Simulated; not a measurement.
# C₃H₁₁InO: a spread of methods and bases

Aim: run C₃H₁₁InO under a spread of inputs, and see what each costs and gives.

The runs use an electronic-structure code, Gaussian basis; the settings change from run to run.

## Step 1: The molecule

An earlier PBE0-D4 in a triple-zeta def2 set relaxation fixed the geometry. In takes a core potential in def2 sets; no spin-orbit term is included.

SMILES `C[OH+][InH-]([CH3])[CH3]`, 16 atoms, charge 0, spin multiplicity 1.

Atoms are counted from 1 here; the program's logs count them from 0.

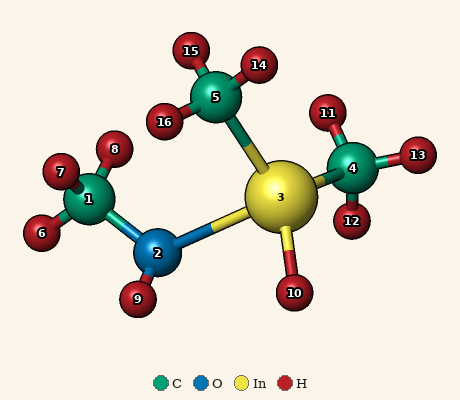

The structure; carbon teal, oxygen blue, indium yellow, hydrogen red; atoms are numbered from 1 in the order of the file.

Coordinates:

```mol
C3H11InO
  3D, bonds by distance, orders not assigned

 16 15  0  0  0  0  0  0  0  0999 V2000
   -1.1473    0.8853    1.6768 C   0  0
    0.2163    0.9887    1.2846 O   0  0
    0.9725    0.0175   -0.8149 In  0  0
    1.5383   -1.9210   -0.0420 C   0  0
   -0.9218    0.2465   -1.8523 C   0  0
   -1.2922    1.2953    2.6792 H   0  0
   -1.8092    1.3890    0.9677 H   0  0
   -1.3896   -0.1761    1.6921 H   0  0
    0.4892    1.9105    1.2907 H   0  0
    2.1557    1.2935   -0.9615 H   0  0
    0.6602   -2.5256    0.1931 H   0  0
    2.1413   -1.8097    0.8610 H   0  0
    2.1342   -2.4659   -0.7782 H   0  0
   -0.8093   -0.0481   -2.8989 H   0  0
   -1.6970   -0.3862   -1.4144 H   0  0
   -1.2640    1.2837   -1.8389 H   0  0
  1  2  8  0
  2  3  8  0
  3  4  8  0
  3  5  8  0
  1  6  8  0
  1  7  8  0
  1  8  8  0
  2  9  8  0
  3 10  8  0
  4 11  8  0
  4 12  8  0
  4 13  8  0
  5 14  8  0
  5 15  8  0
  5 16  8  0
M  END
```

## Step 2: RPBE/def2-mTZVPP

This run has D3(BJ) dispersion, relativity set to scalar, the search for lower states set to full.

in.yaml

```yaml
crystal:
  periodic: [false, false, false]
  atoms:
    - {symbol: C, position_ang: [-1.147282, 0.885313, 1.676790]}
    - {symbol: O, position_ang: [0.216258, 0.988692, 1.284644]}
    - {symbol: In, position_ang: [0.972501, 0.017541, -0.814883]}
    - {symbol: C, position_ang: [1.538328, -1.921029, -0.041960]}
    - {symbol: C, position_ang: [-0.921833, 0.246483, -1.852333]}
    - {symbol: H, position_ang: [-1.292246, 1.295340, 2.679191]}
    - {symbol: H, position_ang: [-1.809184, 1.389044, 0.967666]}
    - {symbol: H, position_ang: [-1.389592, -0.176127, 1.692067]}
    - {symbol: H, position_ang: [0.489158, 1.910485, 1.290691]}
    - {symbol: H, position_ang: [2.155681, 1.293529, -0.961514]}
    - {symbol: H, position_ang: [0.660239, -2.525612, 0.193126]}
    - {symbol: H, position_ang: [2.141349, -1.809719, 0.861002]}
    - {symbol: H, position_ang: [2.134178, -2.465850, -0.778187]}
    - {symbol: H, position_ang: [-0.809276, -0.048104, -2.898889]}
    - {symbol: H, position_ang: [-1.697015, -0.386242, -1.414358]}
    - {symbol: H, position_ang: [-1.263965, 1.283654, -1.838855]}
basis:
  gaussian: {orbitals: def2-mTZVPP}
hamiltonian: {xc: {name: RPBE}, dispersion: d3bj, pseudopotentials: {relativity: scalar}}
scf: {lower_state_search: full}
```

On the command line:

```bash
dft run in.yaml --threads 4 --pin off --events-out ev --progress --plain --max-ram 11315MiB
```

Standard output:

```text
Functional definition: RPBE
  name "RPBE"
  cite "Hammer, Hansen & Nørskov, Phys. Rev. B 59, 7413 (1999) doi:10.1103/PhysRevB.59.7413"
  cite "Perdew, Burke & Ernzerhof, Phys. Rev. Lett. 77, 3865 (1996) doi:10.1103/PhysRevLett.77.3865"
  parameter kappa = 0.804
  parameter beta = 0.06672455060314922
  exchange = rpbe_x(kappa = kappa, mu = beta*pi^2/3)
  correlation = pbe_c(beta = beta)
1705 factors; their error is unknown
mean field evaluation 1: about -10495.8026 eV, gradient 9.8e1 eV
mean field evaluation 2: about -10455.1677 eV, gradient 1.5e2 eV
mean field evaluation 4: about -10516.6071 eV, gradient 1.6e1 eV
mean field evaluation 8: about -10517.0747 eV, gradient 2.7e-1 eV
mean field evaluation 16: about -10517.0476 eV, gradient 4.7e-4 eV
mean field -10517.04762832 eV, -386.4943716299 hartree, gradient 7.8e-5 eV, S^2 0.000000; 0 other end points of the search recorded, 0 dependent functions left out
reference -10517.04769951 eV, -386.4943742460 hartree; 29, 29 occupied and 143, 143 virtual orbitals, 1705 factors
Total energy: -10518.65685624 eV, -386.5535096650 hartree
Relativity: scalar
```

Run time: 2.3 s. Hardware: 4 threads of Arm Neoverse V1, shared host; peak memory 0.25 GiB.

## Step 3: r2SCAN50/x2c-TZVPPall

Options: charge +1, multiplicity 2, atoms shaken by 0.03 Å, a point charge of 0.50 e beside it, D3(BJ) dispersion, high accuracy.

in.yaml

```yaml
crystal:
  periodic: [false, false, false]
  atoms:
    - {symbol: C, position_ang: [-1.110958, 0.860612, 1.671424]}
    - {symbol: O, position_ang: [0.241707, 0.933875, 1.263124]}
    - {symbol: In, position_ang: [0.935892, 0.028139, -0.835645]}
    - {symbol: C, position_ang: [1.489619, -1.912798, -0.048951]}
    - {symbol: C, position_ang: [-0.892862, 0.260469, -1.886966]}
    - {symbol: H, position_ang: [-1.299961, 1.306582, 2.651300]}
    - {symbol: H, position_ang: [-1.841031, 1.325438, 0.985229]}
    - {symbol: H, position_ang: [-1.376616, -0.159834, 1.687378]}
    - {symbol: H, position_ang: [0.471051, 1.851551, 1.303178]}
    - {symbol: H, position_ang: [2.165052, 1.261320, -0.927952]}
    - {symbol: H, position_ang: [0.696541, -2.578622, 0.135291]}
    - {symbol: H, position_ang: [2.117019, -1.811599, 0.881886]}
    - {symbol: H, position_ang: [2.169835, -2.439267, -0.738639]}
    - {symbol: H, position_ang: [-0.821260, -0.049968, -2.862557]}
    - {symbol: H, position_ang: [-1.716514, -0.387630, -1.436575]}
    - {symbol: H, position_ang: [-1.301883, 1.251125, -1.810891]}
basis:
  gaussian: {orbitals: x2c-TZVPPall, point_charges: [{charge: 0.50, position_ang: [5.264, -0.420, 0.025]}]}
total_charge: 1
magnetization: {spin_polarized: true, initial_magnetization: 1}
hamiltonian: {xc: {name: r2SCAN50}, dispersion: d3bj}
accuracy: high
```

Launched as before.

Standard output, cut to the lines that bear on the results:

```text
Warning: the engine holds no damping parameters fitted to this dispersion correction and functional, so the run takes those fitted to r2scan50 beside the three-body term, which d3bj leaves out (hamiltonian.dispersion, under Limitations)
Functional definition: r2SCAN50
  name "r2SCAN50"
  cite "Bursch, Neugebauer, Ehlert & Grimme, J. Chem. Phys. 156, 134105 (2022) doi:10.1063/5.0086040"
  cite "Furness, Kaplan, Ning, Perdew & Sun, J. Phys. Chem. Lett. 11, 8208 (2020) doi:10.1021/acs.jpclett.0c02405"
  cite "Furness, Kaplan, Ning, Perdew & Sun, J. Phys. Chem. Lett. 11, 9248 (2020) doi:10.1021/acs.jpclett.0c03077"
  parent r2scan
[...]
6261 factors; integrals over basis functions are off by at most 1.4e-7 eV
[...]
mean field -165358.29221009 eV, -6076.8051548446 hartree, gradient 1.1e-8 eV, S^2 0.795904; 2 other end points of the search recorded, 0 dependent functions left out
reference -165358.29221240 eV, -6076.8051549296 hartree; 43, 42 occupied and 295, 296 virtual orbitals, 6261 factors
Total energy: -165358.41220043 eV, -6076.8095644082 hartree
Relativity: scalar
```

Wall time 2.5 min (4 threads of Arm Neoverse V1, shared host); peak memory 4.9 GiB.

⟨S²⟩ 0.796.

## Step 4: RPA/def2-SVPD

This run has unrestricted orbitals, a point charge of 0.50 e beside it.

in.yaml

```yaml
crystal:
  periodic: [false, false, false]
  atoms:
    - {symbol: C, position_ang: [-1.147282, 0.885313, 1.676790]}
    - {symbol: O, position_ang: [0.216258, 0.988692, 1.284644]}
    - {symbol: In, position_ang: [0.972501, 0.017541, -0.814883]}
    - {symbol: C, position_ang: [1.538328, -1.921029, -0.041960]}
    - {symbol: C, position_ang: [-0.921833, 0.246483, -1.852333]}
    - {symbol: H, position_ang: [-1.292246, 1.295340, 2.679191]}
    - {symbol: H, position_ang: [-1.809184, 1.389044, 0.967666]}
    - {symbol: H, position_ang: [-1.389592, -0.176127, 1.692067]}
    - {symbol: H, position_ang: [0.489158, 1.910485, 1.290691]}
    - {symbol: H, position_ang: [2.155681, 1.293529, -0.961514]}
    - {symbol: H, position_ang: [0.660239, -2.525612, 0.193126]}
    - {symbol: H, position_ang: [2.141349, -1.809719, 0.861002]}
    - {symbol: H, position_ang: [2.134178, -2.465850, -0.778187]}
    - {symbol: H, position_ang: [-0.809276, -0.048104, -2.898889]}
    - {symbol: H, position_ang: [-1.697015, -0.386242, -1.414358]}
    - {symbol: H, position_ang: [-1.263965, 1.283654, -1.838855]}
basis:
  gaussian: {orbitals: def2-SVPD, point_charges: [{charge: 0.50, position_ang: [7.116, -0.137, 0.175]}]}
magnetization: {spin_polarized: true, initial_magnetization: 0}
hamiltonian: {xc: {name: HF}}
correlation: {method: rpa}
```

Same command.

Standard output:

```text
Functional definition: HF
  name "HF"
  cite "Fock, Z. Phys. 61, 126 (1930) doi:10.1007/BF01340294"
  parent pbe
  exchange = exact_x
  correlation = 0
2122 factors; integrals over basis functions are off by at most 1.3e-3 eV
mean field evaluation 1: about -10442.5294 eV, gradient 2.9e1 eV
mean field evaluation 2: about -10442.5856 eV, gradient 2.9e1 eV
mean field evaluation 4: about -10446.7336 eV, gradient 2.8e0 eV
mean field evaluation 8: about -10446.7885 eV, gradient 2.9e-4 eV
mean field -10446.78849096 eV, -383.9123959552 hartree, gradient 2.4e-6 eV, S^2 0.000000; 0 other end points of the search recorded, 0 dependent functions left out
8 core orbitals not correlated: weight in the atoms' cores, before any rotation towards them, 1.000 or more for the frozen orbitals, at most 0.000 for the correlated occupied ones
reference -10446.78849096 eV, -383.9123959552 hartree; 21, 21 occupied and 174, 174 virtual orbitals, 2122 factors
Total energy: -10472.24788904 eV, -384.8480115775 hartree
```

Wall time 9 s (4 threads of Arm Neoverse V1, shared host); peak memory 0.81 GiB.

⟨S²⟩ 0.000.

## Step 5: RPA/def2-mTZVPP

Options: atoms shaken by 0.03 Å.

in.yaml

```yaml
crystal:
  periodic: [false, false, false]
  atoms:
    - {symbol: C, position_ang: [-1.157007, 0.854779, 1.690924]}
    - {symbol: O, position_ang: [0.200111, 1.041959, 1.292984]}
    - {symbol: In, position_ang: [1.016155, -0.026951, -0.817823]}
    - {symbol: C, position_ang: [1.504114, -1.923092, -0.028990]}
    - {symbol: C, position_ang: [-0.951338, 0.241837, -1.809361]}
    - {symbol: H, position_ang: [-1.323052, 1.350867, 2.695026]}
    - {symbol: H, position_ang: [-1.849087, 1.402342, 0.951848]}
    - {symbol: H, position_ang: [-1.383804, -0.159876, 1.714189]}
    - {symbol: H, position_ang: [0.469415, 1.880004, 1.254019]}
    - {symbol: H, position_ang: [2.219685, 1.230892, -0.920487]}
    - {symbol: H, position_ang: [0.684242, -2.503574, 0.205559]}
    - {symbol: H, position_ang: [2.145275, -1.850058, 0.860454]}
    - {symbol: H, position_ang: [2.120874, -2.477410, -0.765270]}
    - {symbol: H, position_ang: [-0.781952, -0.041242, -2.844472]}
    - {symbol: H, position_ang: [-1.713600, -0.399357, -1.442981]}
    - {symbol: H, position_ang: [-1.271517, 1.298189, -1.900675]}
basis:
  gaussian: {orbitals: def2-mTZVPP}
hamiltonian: {xc: {name: HSE06}}
correlation: {method: rpa}
```

Same command.

Standard output, cut to the lines that bear on the results:

```text
Functional definition: HSE06
  name "HSE06"
  cite "Heyd, Scuseria & Ernzerhof, J. Chem. Phys. 118, 8207 (2003) doi:10.1063/1.1564060"
  cite "Krukau, Vydrov, Izmaylov & Scuseria, J. Chem. Phys. 125, 224106 (2006) doi:10.1063/1.2404663"
  cite "Heyd & Scuseria, J. Chem. Phys. 120, 7274 (2004) doi:10.1063/1.1668634"
  cite "Ernzerhof & Perdew, J. Chem. Phys. 109, 3313 (1998) doi:10.1063/1.476928"
  cite "Perdew, Burke & Ernzerhof, Phys. Rev. Lett. 77, 3865 (1996) doi:10.1103/PhysRevLett.77.3865"
  parent pbe
[...]
  # The whole range is PBE's own exchange, as in plane waves. The composition of these papers is wPBEh.
[...]
1708 factors; integrals over basis functions are off by at most 1.2e-3 eV
129 factors; integrals over basis functions are off by at most 2.7e-7 eV
[...]
mean field -10505.44273617 eV, -386.0678997095 hartree, gradient 3.2e-6 eV, S^2 0.000000; 0 other end points of the search recorded, 0 dependent functions left out
8 core orbitals not correlated: weight in the atoms' cores, before any rotation towards them, 1.000 or more for the frozen orbitals, at most 0.000 for the correlated occupied ones
reference -10450.99768556 eV, -384.0670810036 hartree; 21, 21 occupied and 143, 143 virtual orbitals, 1708 factors
Total energy: -10485.21716265 eV, -385.3246235921 hartree
```

It took 6.5 s on 4 threads of Arm Neoverse V1, shared host; peak memory 0.51 GiB.

## Step 6: r2SCAN0/def2-SVPD

in.yaml

```yaml
crystal:
  periodic: [false, false, false]
  atoms:
    - {symbol: C, position_ang: [-1.147282, 0.885313, 1.676790]}
    - {symbol: O, position_ang: [0.216258, 0.988692, 1.284644]}
    - {symbol: In, position_ang: [0.972501, 0.017541, -0.814883]}
    - {symbol: C, position_ang: [1.538328, -1.921029, -0.041960]}
    - {symbol: C, position_ang: [-0.921833, 0.246483, -1.852333]}
    - {symbol: H, position_ang: [-1.292246, 1.295340, 2.679191]}
    - {symbol: H, position_ang: [-1.809184, 1.389044, 0.967666]}
    - {symbol: H, position_ang: [-1.389592, -0.176127, 1.692067]}
    - {symbol: H, position_ang: [0.489158, 1.910485, 1.290691]}
    - {symbol: H, position_ang: [2.155681, 1.293529, -0.961514]}
    - {symbol: H, position_ang: [0.660239, -2.525612, 0.193126]}
    - {symbol: H, position_ang: [2.141349, -1.809719, 0.861002]}
    - {symbol: H, position_ang: [2.134178, -2.465850, -0.778187]}
    - {symbol: H, position_ang: [-0.809276, -0.048104, -2.898889]}
    - {symbol: H, position_ang: [-1.697015, -0.386242, -1.414358]}
    - {symbol: H, position_ang: [-1.263965, 1.283654, -1.838855]}
basis:
  gaussian: {orbitals: def2-SVPD}
hamiltonian: {xc: {name: r2SCAN0}}
output: {forces: true}
```

Same command.

Standard output, cut to the lines that bear on the results:

```text
Functional definition: r2SCAN0
  name "r2SCAN0"
  cite "Bursch, Neugebauer, Ehlert & Grimme, J. Chem. Phys. 156, 134105 (2022) doi:10.1063/5.0086040"
  cite "Furness, Kaplan, Ning, Perdew & Sun, J. Phys. Chem. Lett. 11, 8208 (2020) doi:10.1021/acs.jpclett.0c02405"
  cite "Furness, Kaplan, Ning, Perdew & Sun, J. Phys. Chem. Lett. 11, 9248 (2020) doi:10.1021/acs.jpclett.0c03077"
  parent r2scan
[...]
1811 factors; their error is unknown
[...]
mean field -10504.30610355 eV, -386.0261292309 hartree, gradient 5.9e-6 eV, S^2 0.000000; 0 other end points of the search recorded, 0 dependent functions left out
[...]
reference -10504.30612017 eV, -386.0261298417 hartree; 29, 29 occupied and 174, 174 virtual orbitals, 1811 factors
Total energy: -10504.30612017 eV, -386.0261298417 hartree
Atom 0 at    -1.147282     0.885313     1.676790 Å, force     0.218711    -0.050505    -0.034752 eV/Å
[...]
Atom 6 at    -1.809184     1.389044     0.967666 Å, force    -0.017981     0.045522    -0.069004 eV/Å
Atom 7 at    -1.389592    -0.176127     1.692067 Å, force    -0.016014    -0.080442    -0.005440 eV/Å
Atom 8 at     0.489158     1.910485     1.290691 Å, force    -0.000380    -0.197896     0.001292 eV/Å
Atom 9 at     2.155681     1.293529    -0.961514 Å, force    -0.020596    -0.027881    -0.002130 eV/Å
Atom 10 at     0.660239    -2.525612     0.193126 Å, force    -0.090088    -0.082066     0.038912 eV/Å
Atom 11 at     2.141349    -1.809719     0.861002 Å, force     0.069884    -0.008698     0.108050 eV/Å
Atom 12 at     2.134178    -2.465850    -0.778187 Å, force     0.062823    -0.075015    -0.060283 eV/Å
Atom 13 at    -0.809276    -0.048104    -2.898889 Å, force    -0.011396    -0.024386    -0.094913 eV/Å
Atom 14 at    -1.697015    -0.386242    -1.414358 Å, force    -0.105014    -0.064051     0.044276 eV/Å
Atom 15 at    -1.263965     1.283654    -1.838855 Å, force    -0.061754     0.111173    -0.003726 eV/Å
Dipole moment:    -0.432213     0.333135     0.484801 e Å
```

Wall time 8 s (4 threads of Arm Neoverse V1, shared host); peak memory 0.69 GiB.

Largest force 0.289 eV/Å, dipole 3.51 D.

(Continued in part 2 of 2.)
